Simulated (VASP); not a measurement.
# Electron bands of Ta₂Se

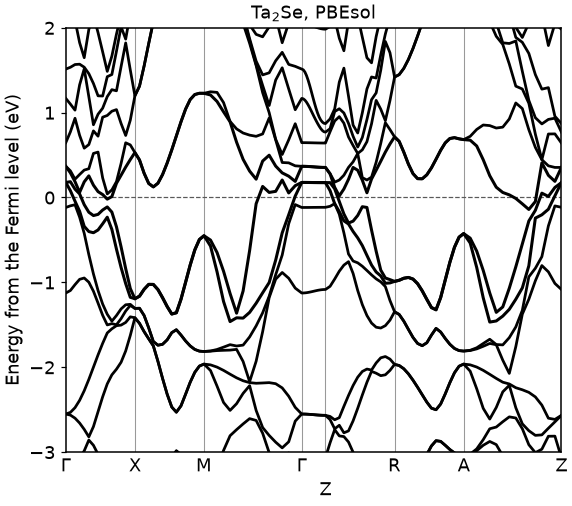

Ta₂Se, tetragonal, space group P4/nmm (No. 129); a = 3.419 Å and c = 9.961 Å. The plot shows bands calculated in VASP with the PBEsol functional (9 × 9 × 3 k-points). Zero is the Fermi level.

Three bands cross the Fermi level on these lines, so there is no gap. The lowest of them runs from −1.47 eV between A and Z (about 27 % of the way from A) to 0.18 eV at Γ. Another, higher up, runs from −1.37 eV between M and X (about 47 % of the way from M) to 0.21 eV between Γ and M (about 20 % of the way from Γ). Spin–orbit coupling is left out; with Ta in the crystal it would split and shift some of these bands, gaps included.

Measured cost: 72 s on 4 MPI ranks of Intel Xeon Platinum 8375C at 2.90GHz (Ice Lake), shared host (VASP, SCF and bands, PBEsol, Ta2Se, 6 atoms, k-mesh 9×9×3, cutoff 400 eV).
